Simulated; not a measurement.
# C3H9NbO: inputs that go wrong

3 inputs were typed for C3H9NbO. Each is run as it stands; the log then has to tell whether the result can be used.

Method: the settings change from run to run; program: unnamed code, Gaussian basis.

## 1. The geometry

An earlier PBE0-D4 in a triple-zeta def2 set relaxation fixed the geometry. Nb takes a core potential in def2 sets; no spin-orbit term is included.

SMILES `[CH3][Nb]([CH3])([CH3])=[O]`, 14 atoms, charge 0, spin multiplicity 1.

Atoms are counted from 1 here; the program's logs count them from 0.

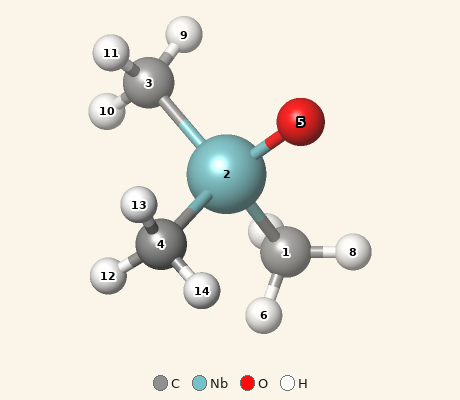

The geometry (carbon grey, niobium teal, oxygen red, hydrogen white); atoms are numbered from 1 in the order of the file.

## 2. Input 1

File in.yaml:

```yaml
crystal:
  periodic: [false, false, false]
  atoms:
    - {symbol: C, position_ang: [-1.710100, 1.173855, -0.071937]}
    - {symbol: Nb, position_ang: [0.222682, 0.270495, -0.336850]}
    - {symbol: C, position_ang: [1.422661, 0.362551, 1.448192]}
    - {symbol: C, position_ang: [0.085087, -1.738216, -1.099428]}
    - {symbol: O, position_ang: [1.051183, 1.159767, -1.509029]}
    - {symbol: H, position_ang: [-2.479998, 0.398165, -0.186605]}
    - {symbol: H, position_ang: [-1.772653, 1.548230, 0.959773]}
    - {symbol: H, position_ang: [-1.934589, 1.994923, -0.753575]}
    - {symbol: H, position_ang: [1.769875, 1.376678, 1.664608]}
    - {symbol: H, position_ang: [0.855962, -0.008883, 2.310938]}
    - {symbol: H, position_ang: [2.308664, -0.271735, 1.321581]}
    - {symbol: H, position_ang: [-0.368043, -2.400356, -0.351242]}
    - {symbol: H, position_ang: [1.070946, -2.132611, -1.364674]}
    - {symbol: H, position_ang: [-0.534576, -1.762161, -2.002952]}
basis:
  gaussian: {orbitals: ANO-RCC-VTZP}
total_charge: -1
magnetization: {spin_polarized: true, initial_magnetization: 1}
hamiltonian: {xc: {name: HF}}
correlation: {method: mp2, frozen_orbitals: {C: 0}}
accuracy: high
```

Command:

```
dft run in.yaml --threads 4 --pin off --events-out ev --progress --plain --max-ram 11315MiB
```

Standard output:

```text
Functional definition: HF
  name "HF"
  cite "Fock, Z. Phys. 61, 126 (1930) doi:10.1007/BF01340294"
  parent pbe
  exchange = exact_x
  correlation = 0
Error: "frozen_orbitals" has no count for Nb
```

Run time: 0.1 s. Hardware: 4 threads of Arm Neoverse V1, shared host.

Diagnosis: Refused before any calculation. Frozen orbitals are typed for one element alone, and the program wants a count for each. It also asks for charge -1 and multiplicity 2, another species or state than the molecule above. Fix: leave frozen_orbitals out, or give every element a count that its core really has, and set charge and spin to those of the species named.

## 3. Input 2

File in.yaml:

```yaml
crystal:
  periodic: [false, false, false]
  atoms:
    - {symbol: C, position_ang: [-1.525610, 1.079466, -0.231042]}
    - {symbol: Nb, position_ang: [0.283675, 0.244883, -0.630177]}
    - {symbol: C, position_ang: [1.494266, 0.357832, 1.444467]}
    - {symbol: C, position_ang: [-0.133621, -1.669918, -1.086074]}
    - {symbol: O, position_ang: [1.098187, 1.227689, -1.474187]}
    - {symbol: H, position_ang: [-2.382252, 0.411849, -0.201480]}
    - {symbol: H, position_ang: [-1.787271, 1.834032, 0.890750]}
    - {symbol: H, position_ang: [-1.835986, 2.099129, -0.459945]}
    - {symbol: H, position_ang: [1.628255, 1.639397, 1.522294]}
    - {symbol: H, position_ang: [0.803845, 0.261619, 2.710013]}
    - {symbol: H, position_ang: [2.455348, -0.077916, 1.324923]}
    - {symbol: H, position_ang: [-0.603912, -2.473352, -0.444561]}
    - {symbol: H, position_ang: [1.348075, -2.001048, -1.518137]}
    - {symbol: H, position_ang: [-0.448692, -1.783687, -2.250304]}
basis:
  gaussian: {orbitals: ANO-RCC-VTZP, final_grid: {core_spheres: 1, valence_spheres: 1, degree: 1}}
total_charge: 1
magnetization: {spin_polarized: true, initial_magnetization: 1}
hamiltonian: {xc: {name: wB97M-V}}
```

The command is unchanged.

Standard output:

```text
Functional definition: wB97M-V
  name "wB97M-V"
  cite "Mardirossian & Head-Gordon, J. Chem. Phys. 144, 214110 (2016) doi:10.1063/1.4952647"
  cite "Becke, J. Chem. Phys. 107, 8554 (1997) doi:10.1063/1.475007"
  cite "Vydrov & Van Voorhis, J. Chem. Phys. 133, 244103 (2010) doi:10.1063/1.3521275"
  # Of w^i u^j: cxij and so on, Table III.
  parameter omega = 0.3/bohr
  parameter cx = 0.15
  parameter cx01 = 1.007
  parameter cx10 = 0.259
  parameter css00 = 0.443
  parameter css04 = -1.437
  parameter css10 = -4.535
  parameter css20 = -3.390
  parameter css43 = 4.278
  parameter cos00 = 1.000
  parameter cos10 = 1.358
  parameter cos20 = 2.924
  parameter cos21 = -8.812
  parameter cos60 = -1.390
  parameter cos61 = 9.142
  parameter b = 6.0
  parameter c = 0.01
  gx(w, u) = 1 - cx + cx01*u + cx10*w
  gss(w, u) = css00 + css04*u^4 + css10*w + css20*w^2 + css43*w^4*u^3
  gos(w, u) = cos00 + cos10*w + (cos20 + cos21*u)*w^2 + (cos60 + cos61*u)*w^6
  exchange = spin_sum(e_x_unif_sr(omega)*gx(b97_w, b97_u_x)) + cx*exact_x_sr(omega) + exact_x_lr(omega)
  correlation = spin_sum(e_c_pw_mod_same_spin*gss(b97_w, b97_u_same))
      + integral(e_c_pw_mod_opposite_spin*gos(b97_w_opposite, b97_u_opposite)) + vv10(b, c)
2050 factors; their error is unknown
556 factors; integrals over basis functions are off by at most 6.8e-6 eV
mean field evaluation 1: about -109197.9246 eV, gradient 6.9e1 eV
mean field evaluation 2: about -109174.5148 eV, gradient 1.1e2 eV
mean field evaluation 4: about -109216.2277 eV, gradient 5.5e0 eV
mean field evaluation 8: about -109216.4288 eV, gradient 3.6e-1 eV
mean field evaluation 16: about -109470.2625 eV, gradient 1.9e1 eV
mean field evaluation 32: about -109482.5916 eV, gradient 9.1e-1 eV
Error: SIGTERM received: run cancelled behind 34 evaluations of the mean field
```

Wall time 91 s (4 threads of Arm Neoverse V1, shared host).

**Diagnosis.** The run was stopped at its time limit, after 34 evaluations of the mean field. It gives no final result. In the input, basis.gaussian.final_grid.core_spheres is 1; basis.gaussian.final_grid.valence_spheres is 1; basis.gaussian.final_grid.degree is 1. Too few grid points: energies shift and lose rotational invariance. Fix: restore the default grid. The input also asks for charge 1 and multiplicity 2, not those of the species named; set them back first. Its coordinates are also moved off the relaxed structure.

## 4. Input 3

File in.yaml:

```yaml
crystal:
  periodic: [false, false, false]
  atoms:
    - {symbol: C, position_ang: [-1.710100, 1.173855, -0.071937]}
    - {symbol: Nb, position_ang: [0.222682, 0.270495, -0.336850]}
    - {symbol: C, position_ang: [1.422661, 0.362551, 1.448192]}
    - {symbol: C, position_ang: [0.085087, -1.738216, -1.099428]}
    - {symbol: O, position_ang: [1.051183, 1.159767, -1.509029]}
    - {symbol: H, position_ang: [-2.479998, 0.398165, -0.186605]}
    - {symbol: H, position_ang: [-1.772653, 1.548230, 0.959773]}
    - {symbol: H, position_ang: [-1.934589, 1.994923, -0.753575]}
    - {symbol: H, position_ang: [1.769875, 1.376678, 1.664608]}
    - {symbol: H, position_ang: [0.855962, -0.008883, 2.310938]}
    - {symbol: H, position_ang: [2.308664, -0.271735, 1.321581]}
    - {symbol: H, position_ang: [-0.368043, -2.400356, -0.351242]}
    - {symbol: H, position_ang: [1.070946, -2.132611, -1.364674]}
    - {symbol: H, position_ang: [-0.534576, -1.762161, -2.002952]}
basis:
  gaussian: {orbitals: cc-pVTZ-DK, point_charges: [{charge: 2.00, position_ang: [5.028, -0.822, -0.422]}]}
total_charge: 1
magnetization: {spin_polarized: true, initial_magnetization: 2}
hamiltonian: {xc: {name: wB97}}
accuracy: high
```

Launched as before.

Standard output:

```text
Error: a molecule whose nuclei and cores have a total charge of 76 cannot have a net charge of 1 together with 2 unpaired electrons
```

It took 0.05 s on 4 threads of Arm Neoverse V1, shared host.

Diagnosis: Refused before any calculation. The number of unpaired electrons doesn't fit the electron count. To mend it, make charge and initial_magnetization agree: an even electron count takes an even number of unpaired electrons, and remove the point charge.

## 5. Summary

```tsv
input	level	ended	cause	time
1	MP2/ANO-RCC-VTZP	refused	frozen orbitals are typed for one element alone, and the program wants a count for each	0.1 s
2	wB97M-V/ANO-RCC-VTZP	timeout	the time limit	91 s
3	wB97/cc-pVTZ-DK	refused	the number of unpaired electrons doesn't fit the electron count	0.05 s
```

**Reading.** 2 refused, 1 timeout. A refusal costs next to no computing time.
